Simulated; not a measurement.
# AlSiH (triplet): correlated methods under varied settings at scale of all distances = 1.495

What do other methods and options give for AlSiH (triplet) at this geometry, and how long do they take?

Method: the settings change from run to run; program: unnamed code, Gaussian basis.

9 further runs of the same task are left out: 2 for a mislabelled method, 5 that didn't finish, 2 set aside as unsound or not needed.

**1. The geometry**

The geometry derives from a PBE0/def2-TZVP stationary point (not a proven minimum). All distances are scaled together.

3 atoms, charge 0, spin multiplicity 3.

Atoms are counted from 1 here; the program's logs count them from 0.

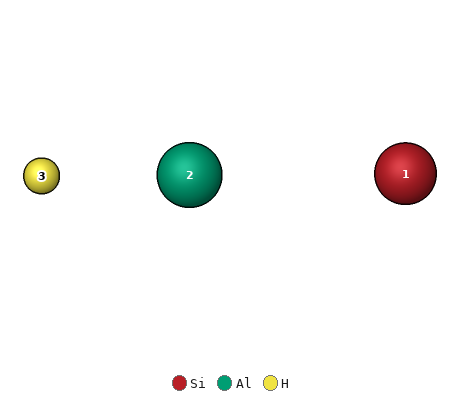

The structure; silicon red, aluminium teal, hydrogen yellow; atoms are numbered from 1 in the order of the file.

**2. HF/6-31G**

Contents of in.yaml:

```yaml
crystal:
  periodic: [false, false, false]
  atoms:
    - {symbol: Si, position_ang: [0.000000, 0.000000, -3.122457]}
    - {symbol: Al, position_ang: [0.000000, 0.000000, 0.366076]}
    - {symbol: H, position_ang: [0.000000, 0.000000, 2.756381]}
basis:
  gaussian: {orbitals: 6-31G}
magnetization: {spin_polarized: true, initial_magnetization: 2}
hamiltonian: {xc: hf}
scf: {lower_state_search: full}
output: {orbitals: {seedname: orbitals}}
```

Command:

```console
dft run in.yaml --threads 1 --pin off --events-out ev --progress --plain --max-ram 2393MiB
```

The program printed:

```text
Functional definition: HF
  name "HF"
  cite "Fock, Z. Phys. 61, 126 (1930) doi:10.1007/BF01340294"
  parent pbe
  exchange = exact_x
  correlation = 0
310 factors; integrals over basis functions are off by at most 1.4e-4 eV
mean field evaluation 1: about -14454.3300 eV, gradient 6.2e0 eV
mean field evaluation 2: about -14454.3308 eV, gradient 6.2e0 eV
mean field evaluation 4: about -14455.1987 eV, gradient 7.1e-1 eV
mean field evaluation 8: about -14455.2212 eV, gradient 1.2e-1 eV
mean field evaluation 16: about -14455.3528 eV, gradient 3.5e-3 eV
mean field evaluation 32: about -14454.8578 eV, gradient 7.0e-1 eV
mean field evaluation 64: about -14455.2150 eV, gradient 5.8e-2 eV
mean field evaluation 96: about -14454.9844 eV, gradient 1.5e0 eV
mean field evaluation 128: about -14451.1391 eV, gradient 3.5e0 eV
mean field evaluation 160: about -14454.9133 eV, gradient 4.8e-4 eV
mean field evaluation 192: about -14455.2600 eV, gradient 6.7e-1 eV
mean field evaluation 224: about -14453.9768 eV, gradient 5.6e0 eV
mean field evaluation 256: about -14454.9133 eV, gradient 6.3e-6 eV
mean field evaluation 288: about -14449.9262 eV, gradient 3.3e0 eV
mean field evaluation 320: about -14450.3184 eV, gradient 1.0e-4 eV
mean field -14455.35276805 eV, -531.2244160357 hartree, gradient 1.5e-5 eV, S^2 2.414816; 14 other end points of the search recorded, 0 dependent functions left out
reference -14455.35276805 eV, -531.2244160357 hartree; 15, 13 occupied and 13, 15 virtual orbitals, 310 factors
Total energy: -14455.35276805 eV, -531.2244160357 hartree
```

Wall time 0.84 s (1 thread of Arm Neoverse V1, shared host).

From the report: ⟨S²⟩ of the determinant 2.415 (pure triplet: 2.00).

**3. MP2 on ROHF/6-31G**

Contents of in.yaml:

```yaml
crystal:
  periodic: [false, false, false]
  atoms:
    - {symbol: Si, position_ang: [0.000000, 0.000000, -3.122457]}
    - {symbol: Al, position_ang: [0.000000, 0.000000, 0.366076]}
    - {symbol: H, position_ang: [0.000000, 0.000000, 2.756381]}
basis:
  gaussian: {orbitals: 6-31G}
magnetization: {spin_polarized: false, initial_magnetization: 2}
correlation: {method: mp2, electrons: valence}
accuracy: high
output: {forces: true}
```

Same command.

The program printed:

```text
Functional definition: HF
  name "HF"
  cite "Fock, Z. Phys. 61, 126 (1930) doi:10.1007/BF01340294"
  parent pbe
  exchange = exact_x
  correlation = 0
561 factors; integrals over basis functions are off by at most 3.1e-9 eV
mean field evaluation 1: about -14454.1518 eV, gradient 8.5e0 eV
mean field evaluation 2: about -14454.1527 eV, gradient 8.5e0 eV
mean field evaluation 4: about -14455.1941 eV, gradient 9.0e-1 eV
mean field evaluation 8: about -14455.2108 eV, gradient 1.6e-3 eV
mean field evaluation 16: about -14454.7795 eV, gradient 9.2e-2 eV
mean field evaluation 32: about -14455.1767 eV, gradient 4.5e-1 eV
mean field evaluation 64: about -14454.7807 eV, gradient 1.7e-2 eV
mean field -14455.21080421 eV, -531.2191989610 hartree, gradient 1.9e-8 eV, S^2 2.000000; 7 other end points of the search recorded, 0 dependent functions left out
mean field evaluation 96: about -14455.2361 eV, gradient 9.7e-1 eV
mean field evaluation 128: about -14454.9133 eV, gradient 1.1e-2 eV
mean field evaluation 160: about -14454.9084 eV, gradient 2.4e-1 eV
10 core orbitals not correlated: weight in the atoms' cores, before any rotation towards them, 1.000 or more for the frozen orbitals, at most 0.000 for the correlated occupied ones
reference -14455.21080421 eV, -531.2191989610 hartree; 5, 3 occupied and 13, 15 virtual orbitals, 561 factors
second order -1.43492823 eV of doubles, -0.00929542 eV of singles
the calculation of the forces begins
Total energy: -14456.65502787 eV, -531.2722732014 hartree
Atom 0 at     0.000000     0.000000    -3.122457 Å, force    -0.000000    -0.000000     0.368745 eV/Å
Atom 1 at     0.000000     0.000000     0.366076 Å, force     0.000000     0.000000     1.689146 eV/Å
Atom 2 at     0.000000     0.000000     2.756381 Å, force     0.000000    -0.000000    -2.057891 eV/Å
Dipole moment:     0.000000    -0.000000    -0.207741 e Å
```

Wall time 1.4 s (1 thread of Arm Neoverse V1, shared host).

**4. CASCI(8,5)/6-31G**

in.yaml, as its differences from that of step 3:

```diff
@@ -7,6 +7,5 @@
 basis:
-  gaussian: {orbitals: 6-31G}
+  gaussian: {orbitals: 6-31G, fitting: {mean_field: def2-universal-jkfit}}
 magnetization: {spin_polarized: false, initial_magnetization: 2}
-correlation: {method: mp2, electrons: valence}
-accuracy: high
-output: {forces: true}
+correlation: {active_space: {window: {electrons: 8, orbitals: 5}, fixed_orbitals: true}}
+scf: {lower_state_search: off}
```

Launched as before.

The program printed:

```text
Functional definition: HF
  name "HF"
  cite "Fock, Z. Phys. 61, 126 (1930) doi:10.1007/BF01340294"
  parent pbe
  exchange = exact_x
  correlation = 0
these checks for a lower state are left out or cut short: stability, starts, cluster_reference, orbital_swaps, neighbouring_geometries, increment
274 factors; integrals over basis functions are off by at most 1.3e-1 eV
mean field evaluation 1: about -14454.1529 eV, gradient 8.5e0 eV
mean field evaluation 2: about -14455.0987 eV, gradient 3.1e0 eV
mean field evaluation 4: about -14455.2094 eV, gradient 2.9e-1 eV
mean field -14455.21100302 eV, -531.2192062672 hartree, gradient 6.6e-7 eV, S^2 2.000000; 0 other end points of the search recorded, 0 dependent functions left out
reference -14455.21100302 eV, -531.2192062672 hartree; 15, 13 occupied and 13, 15 virtual orbitals, 274 factors
state -14455.21100302 eV, -531.2192062672 hartree
Total energy: -14455.21100302 eV, -531.2192062672 hartree
Checks for a lower state left out: stability, starts, cluster_reference, orbital_swaps, neighbouring_geometries, increment
```

It took 0.09 s on 1 thread of Arm Neoverse V1, shared host.

From the report: 2 determinants; active occupations 2.00, 2.00, 2.00, 1.00, 1.00. With so small a space the active step adds no correlation: the energy is the mean field's.

**5. CASCI(2,8)/6-31G**

Contents of in.yaml:

```yaml
crystal:
  periodic: [false, false, false]
  atoms:
    - {symbol: Si, position_ang: [0.000000, 0.000000, -3.122457]}
    - {symbol: Al, position_ang: [0.000000, 0.000000, 0.366076]}
    - {symbol: H, position_ang: [0.000000, 0.000000, 2.756381]}
basis:
  gaussian: {orbitals: 6-31G}
magnetization: {spin_polarized: false, initial_magnetization: 2}
correlation: {active_space: {window: {electrons: 2, orbitals: 8}, fixed_orbitals: true}}
```

Same command.

The program printed:

```text
Functional definition: HF
  name "HF"
  cite "Fock, Z. Phys. 61, 126 (1930) doi:10.1007/BF01340294"
  parent pbe
  exchange = exact_x
  correlation = 0
310 factors; integrals over basis functions are off by at most 1.4e-4 eV
mean field evaluation 1: about -14454.1520 eV, gradient 8.5e0 eV
mean field evaluation 2: about -14454.1527 eV, gradient 8.5e0 eV
mean field evaluation 4: about -14455.1937 eV, gradient 8.9e-1 eV
mean field evaluation 8: about -14455.2108 eV, gradient 1.4e-3 eV
mean field evaluation 16: about -14454.7798 eV, gradient 1.0e-3 eV
mean field evaluation 32: about -14454.9937 eV, gradient 1.1e0 eV
mean field evaluation 64: about -14454.1520 eV, gradient 8.5e0 eV
mean field -14455.21077722 eV, -531.2191979692 hartree, gradient 1.7e-6 eV, S^2 2.000000; 7 other end points of the search recorded, 0 dependent functions left out
reference -14455.21077722 eV, -531.2191979692 hartree; 15, 13 occupied and 13, 15 virtual orbitals, 310 factors
state -14455.21142217 eV, -531.2192216706 hartree
WARN: the results are in doubt because the space or a class takes a part of the degenerate orbitals at 8.0551 eV
Total energy: -14455.21142217 eV, -531.2192216706 hartree
In doubt: the space or a class takes a part of the degenerate orbitals at 8.0551 eV
```

It took 0.33 s on 1 thread of Arm Neoverse V1, shared host.

From the report: 12 determinants; active occupations 1.00, 1.00, 0.00, 0.00, 0.00, 0.00, 0.00, 0.00. Mind the lines of doubt at the end of the log.

**6. MP2 on ROHF/def2-SVP**

in.yaml, as its differences from that of step 5:

```diff
@@ -7,4 +7,5 @@
 basis:
-  gaussian: {orbitals: 6-31G}
+  gaussian: {orbitals: def2-SVP}
 magnetization: {spin_polarized: false, initial_magnetization: 2}
-correlation: {active_space: {window: {electrons: 2, orbitals: 8}, fixed_orbitals: true}}
+hamiltonian: {pseudopotentials: {relativity: none}}
+correlation: {method: mp2, electrons: outside_noble_gas}
```

Same command.

The program printed:

```text
Functional definition: HF
  name "HF"
  cite "Fock, Z. Phys. 61, 126 (1930) doi:10.1007/BF01340294"
  parent pbe
  exchange = exact_x
  correlation = 0
375 factors; integrals over basis functions are off by at most 1.2e-3 eV
mean field evaluation 1: about -14450.3485 eV, gradient 8.8e0 eV
mean field evaluation 2: about -14450.3521 eV, gradient 8.8e0 eV
mean field evaluation 4: about -14451.3795 eV, gradient 9.5e-1 eV
mean field evaluation 8: about -14451.3959 eV, gradient 1.6e-3 eV
mean field evaluation 16: about -14450.9939 eV, gradient 4.1e-3 eV
mean field evaluation 32: about -14451.1904 eV, gradient 1.3e0 eV
mean field evaluation 64: about -14444.5367 eV, gradient 1.4e1 eV
mean field -14451.39589426 eV, -531.0790036061 hartree, gradient 2.4e-6 eV, S^2 2.000000; 9 other end points of the search recorded, 0 dependent functions left out
mean field evaluation 96: about -14450.4929 eV, gradient 6.9e0 eV
mean field evaluation 128: about -14451.5688 eV, gradient 6.1e-1 eV
mean field evaluation 160: about -14451.3370 eV, gradient 1.2e0 eV
mean field evaluation 192: about -14451.2060 eV, gradient 1.4e-4 eV
10 core orbitals not correlated: weight in the atoms' cores, before any rotation towards them, 1.000 or more for the frozen orbitals, at most 0.000 for the correlated occupied ones
reference -14451.39589426 eV, -531.0790036061 hartree; 5, 3 occupied and 26, 28 virtual orbitals, 375 factors
second order -2.69970876 eV of doubles, -0.06095028 eV of singles
Total energy: -14454.15655330 eV, -531.1804559544 hartree
```

It took 1.8 s on 1 thread of Arm Neoverse V1, shared host.

**7. CASSCF(2,3)/def2-mTZVP**

Contents of in.yaml:

```yaml
crystal:
  periodic: [false, false, false]
  atoms:
    - {symbol: Si, position_ang: [0.000000, 0.000000, -3.122457]}
    - {symbol: Al, position_ang: [0.000000, 0.000000, 0.366076]}
    - {symbol: H, position_ang: [0.000000, 0.000000, 2.756381]}
basis:
  gaussian: {orbitals: def2-mTZVP}
magnetization: {spin_polarized: false, initial_magnetization: 2}
correlation: {active_space: {window: {electrons: 2, orbitals: 3}}}
```

Launched as before.

The program printed:

```text
Functional definition: HF
  name "HF"
  cite "Fock, Z. Phys. 61, 126 (1930) doi:10.1007/BF01340294"
  parent pbe
  exchange = exact_x
  correlation = 0
410 factors; integrals over basis functions are off by at most 4.1e-4 eV
mean field evaluation 1: about -14455.1579 eV, gradient 8.6e0 eV
mean field evaluation 2: about -14455.1769 eV, gradient 8.6e0 eV
mean field evaluation 4: about -14456.2080 eV, gradient 1.0e0 eV
mean field evaluation 8: about -14456.2303 eV, gradient 8.9e-2 eV
mean field evaluation 16: about -14455.0056 eV, gradient 6.1e0 eV
mean field evaluation 32: about -14456.0416 eV, gradient 7.2e-1 eV
mean field evaluation 64: about -14455.8345 eV, gradient 1.2e-1 eV
mean field evaluation 96: about -14455.8350 eV, gradient 2.0e-5 eV
mean field -14456.23045301 eV, -531.2566703631 hartree, gradient 1.7e-6 eV, S^2 2.000000; 9 other end points of the search recorded, 0 dependent functions left out
reference -14456.23045301 eV, -531.2566703631 hartree; 15, 13 occupied and 32, 34 virtual orbitals, 410 factors
state -14456.23045301 eV, -531.2566703631 hartree
Total energy: -14456.23045301 eV, -531.2566703631 hartree
```

Wall time 2.8 s (1 thread of Arm Neoverse V1, shared host).

From the report: 9 determinants; active occupations 1.00, 1.00, 0.00. With so small a space the active step adds no correlation: the energy is the mean field's.

**8. The runs in one table**

Where basis and cores are those of an earlier FCI/6-31G run (-14457.6693 eV), and the state is the same kind, the miss against it is given. † marks a result that the program doubts.

```tsv
level	correlated	functions	energy (eV)	from FCI (meV)	time
HF/6-31G		28	-14455.3528	2316.6	0.84 s
MP2 on ROHF/6-31G	valence	28	-14456.6550	1014.3	1.4 s
CASCI(8,5)/6-31G		28	-14455.2110	2458.3	0.09 s
CASCI(2,8)/6-31G †		28	-14455.2114	2457.9	0.33 s
MP2 on ROHF/def2-SVP	outside noble gas	41	-14454.1566		1.8 s
CASSCF(2,3)/def2-mTZVP		47	-14456.2305		2.8 s
```

**9. What came out**

```
quantity                          value
    runs                              6
quickest       CASCI(8,5)/6-31G, 0.09 s
 slowest  CASSCF(2,3)/def2-mTZVP, 2.8 s
```

Total energies in different bases, with other cores or another treatment of relativity can't be set against each other. CASSCF(2,3)/def2-mTZVP took 31 times as long as CASCI(8,5)/6-31G; the jobs differ in more than the method. Hartree-Fock, CASSCF and CASCI lack dynamic correlation by design.
